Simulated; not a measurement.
# H interstitial in ZnS: how the atoms around it move

An H interstitial in ZnS, a crystal with space group F4̄3m: charge state +1, in a supercell of 55 atoms. The atoms were relaxed with r²SCAN.

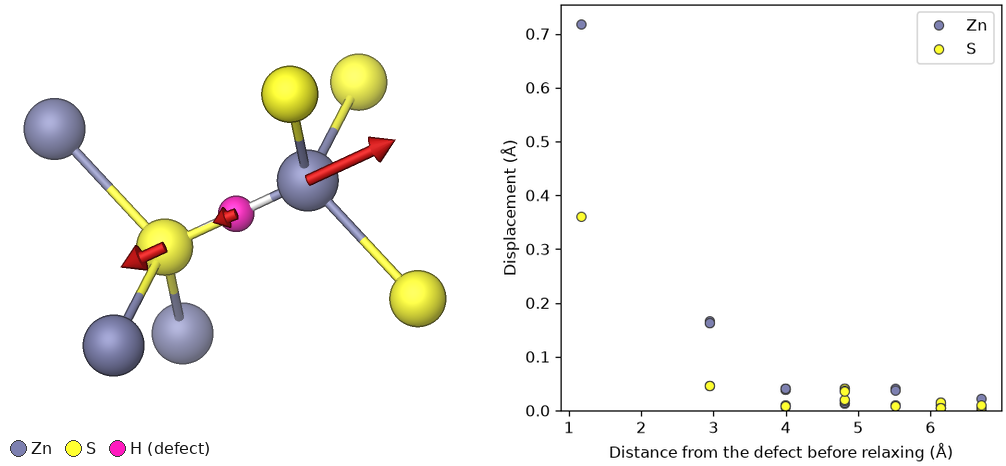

Left: the surroundings of the defect before relaxing, with arrows 2 times as long as the displacements. Right: how far each other atom moves.

The nearest neighbours of the H atom are one Zn and one S. Their distance from it grows from 1.17 to 1.71 Å on average. They don't all do so alike: afterwards they lie between 1.34 and 2.07 Å away. H itself leaves the site's centre by 0.19 Å. The largest displacement of another atom is 0.72 Å; beyond 5.7 Å, half the shortest distance between a defect and its periodic image, no atom moves by more than 0.03 Å.

Run time: 4.7 min on 4 threads of Arm Neoverse V1, shared host (relaxation of atoms, r2SCAN, Zn27HS27, 55 atoms, charge +1, k-mesh 1×1×1, cutoff 500 eV).
